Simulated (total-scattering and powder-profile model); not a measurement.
# ZnAs₂ on a powder diffractometer, simulated

ZnAs₂ in the monoclinic space group P2₁/c, a = 9.287 Å, b = 7.691 Å, c = 8.010 Å and β = 102.3°. The scan is simulated, not measured: kinematic lines for Cu Kα₁ and Kα₂ radiation, an instrument's peak width, crystallites of 200 nm, a background and counting noise; each point is the mean of two steps.

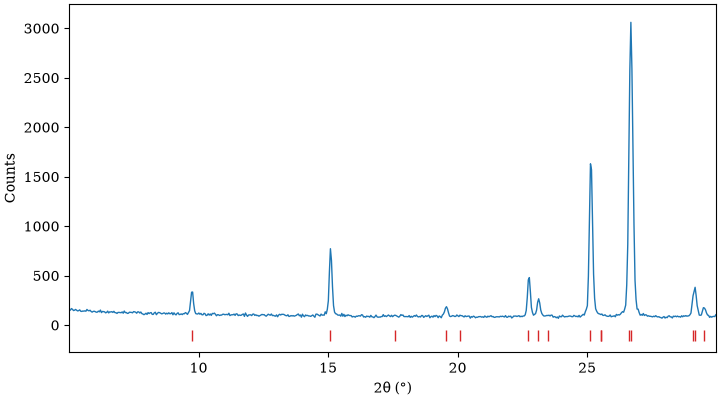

The ticks mark the lines that reach 0.4 % of the strongest. Of the 11 that reach 3 % of the strongest, nine form maxima of their own and two merge with neighbours. The highest peak, at 26.69°, is made mainly by two lines that merge: (202̄) and (102). Kα₂ sets a second peak of half the height beside each line, 0.07° higher for (212̄) at 29.2°, where a line is 0.11° wide, so that the two merge.
